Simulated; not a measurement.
# Image charges in a defect calculation: V_Cl in AgCl

A Cl vacancy (V_Cl) in AgCl (Fm3̄m), in a supercell of 54 atoms, by r²SCAN. The same total energies are turned into formation energies twice: with the image charges screened by the host's static dielectric constant, and with no screening of the image charge.

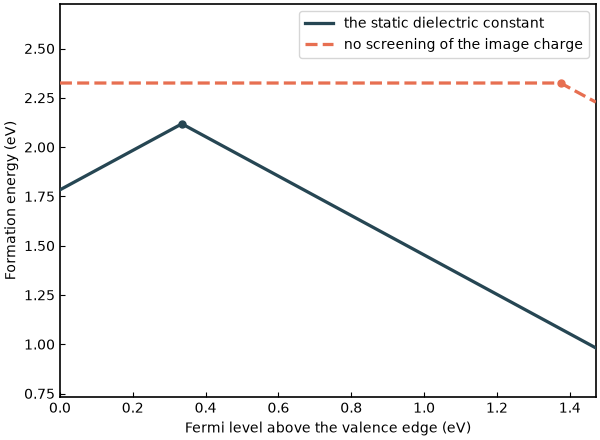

| charge state | static dielectric constant (eV) | no screening of the image charge (eV) | difference (eV) |
| --- | --- | --- | --- |
| +1 | 1.78 | 3.03 | 1.25 |
| 0 | 2.33 | 2.33 | 0.00 |
| −1 | 2.45 | 3.70 | 1.25 |

The image correction then takes the full Coulomb energy of point charges in vacuum; the state +1 shifts up by 1.25 eV, while the neutral one stays. The lowest states through the gap then read 0 → −1 in place of +1 → −1. Energies are for the Fermi level at the valence edge, with pure elements as references.

Measured cost of this study's runs, whether or not they are used above, all on 4 threads of Arm Neoverse V2, shared host:

| run | level | formula | atoms | charge | k-mesh | cutoff | runs | wall time |
| --- | --- | --- | --- | --- | --- | --- | --- | --- |
| relaxation of atoms | r2SCAN | Ag27Cl26 | 53 | -1 | 1×1×1 | 500 eV | 1 | 4.9 min |
| relaxation of atoms | r2SCAN, spin-polarised | Ag27Cl26 | 53 | 0 | 1×1×1 | 500 eV | 1 | 11 min |
| relaxation of atoms | r2SCAN | Ag27Cl26 | 53 | +1 | 1×1×1 | 500 eV | 1 | 2.4 min |
| SCF and bands | r2SCAN | AgCl | 2 | 0 | 3×3×3 | 500 eV | 1 | 1.5 s |
| SCF, from a saved state | r2SCAN | Ag27Cl26 | 53 | -1 | 2×2×2 | 500 eV | 1 | 3.4 min |
| SCF, from a saved state | r2SCAN, spin-polarised | Ag27Cl26 | 53 | 0 | 2×2×2 | 500 eV | 2 | 9.3 to 10 min each |
| SCF and fields at the nuclei, from a saved state | r2SCAN, spin-polarised | Ag27Cl26 | 53 | 0 | 2×2×2 | 500 eV | 1 | 9.2 min |
| SCF, from a saved state | r2SCAN | Ag27Cl26 | 53 | +1 | 2×2×2 | 500 eV | 1 | 3.7 min |
| SCF and bands | r2SCAN | AgCl | 2 | 0 | 6×6×6 | 500 eV | 1 | 1.8 s |
| place-levels (post-processing) | r2SCAN | Ag27Cl26 | 53 | 0 | – | – | 1 | 0.25 s |
| place-levels (post-processing) (altered settings) | r2SCAN | Ag27Cl26 | 53 | 0 | – | – | 1 | 0.23 s |

Each time is that of one step. Some steps read the files of earlier runs, which need not all be listed here.
